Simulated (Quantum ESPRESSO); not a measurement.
# Infrared and Raman lines of AlN

AlN (space group F4̄3m, No. 216); a = 4.333 Å. The modes were computed with LDA in Quantum ESPRESSO (a plane-wave cutoff of 1143 eV and 8 × 8 × 8 k-points), at the computed lattice constants. Each line is drawn with a width of 8 cm⁻¹, chosen for the plot; the lines are those of transverse modes, and the longitudinal ones of polar modes lie higher.

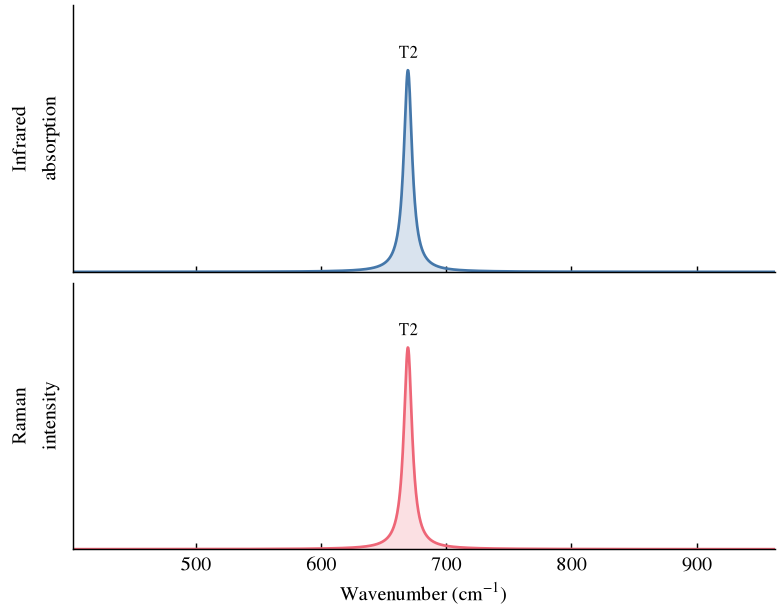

With two atoms in the primitive cell there are 3 optical modes. The two transverse ones lie at 669.5 cm⁻¹; the longitudinal one is lifted by its electric field. The crystal lacks a centre of inversion, which lets a mode appear in both spectra: 670 cm⁻¹.

This is not the usual form of AlN, which has the space group P6₃mc.

Wall times in the study that this comes from, which may hold more runs than are used here (LDA, AlN, 2 atoms, k-mesh 8×8×8, cutoff 84 Ry), on shared hosts:

| program | run | hardware | wall time |
| --- | --- | --- | --- |
| Quantum ESPRESSO's pw.x | SCF | 4 MPI ranks of Intel Xeon at 2.70GHz | 5.5 s |
| Quantum ESPRESSO's ph.x | phonons by linear response | 4 MPI ranks of Intel Xeon at 2.70GHz | 1.7 min |
| Quantum ESPRESSO's dynmat.x | zone-centre modes, IR and Raman | 1 thread of Intel Xeon at 2.70GHz | 0.65 s |

Each time is that of one step. Some steps read the files of earlier runs, which need not all be listed here.

[This study's Quantum ESPRESSO runs used a patched development version (8.0dev).]
